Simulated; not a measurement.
# CaPd₂As₂: phonon dispersion

CaPd₂As₂ in the tetragonal space group I4/mmm, with a = 4.277 Å and c = 10.128 Å. The phonons were computed with PBEsol by density-functional perturbation theory on 4 × 4 × 4 wavevectors (a plane-wave cutoff of 420 eV and 12 × 12 × 12 k-points), at the computed lattice constants. The density of states is smoothed a little. Dots mark the points of the path between which the lines are smooth curves.

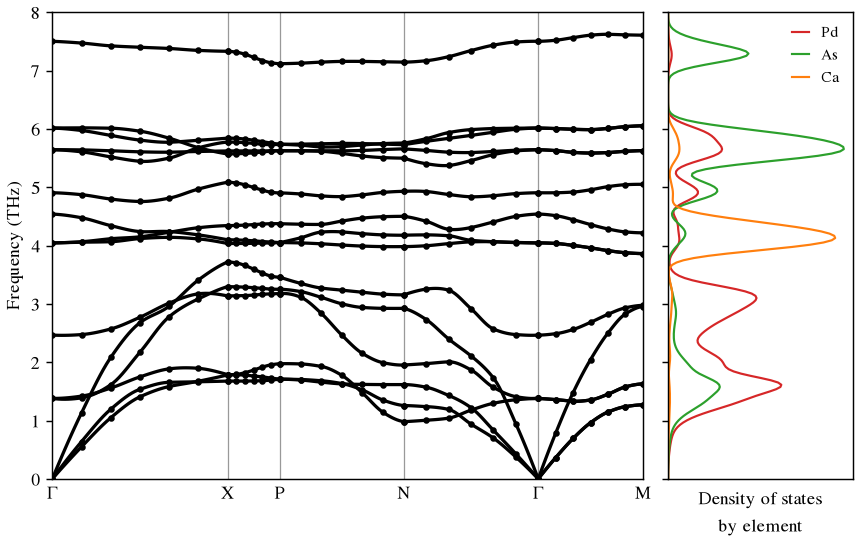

15 branches are drawn, three for each of the five atoms of the primitive cell. Between 6.05 and 7.12 THz there are no modes; this gap parts the highest branch from the rest. The zero-point energy comes to 25 meV per atom.

The run (DFPT phonons and electron-phonon coupling, PBEsol, CaAs2Pd2, 5 atoms, k-mesh 12×12×12, cutoff 420 eV, q-mesh 4×4×4, dense mesh 20×20×20) took 4.4 min on 1 × NVIDIA GB200 with 16 threads of Arm Neoverse V2, shared host.
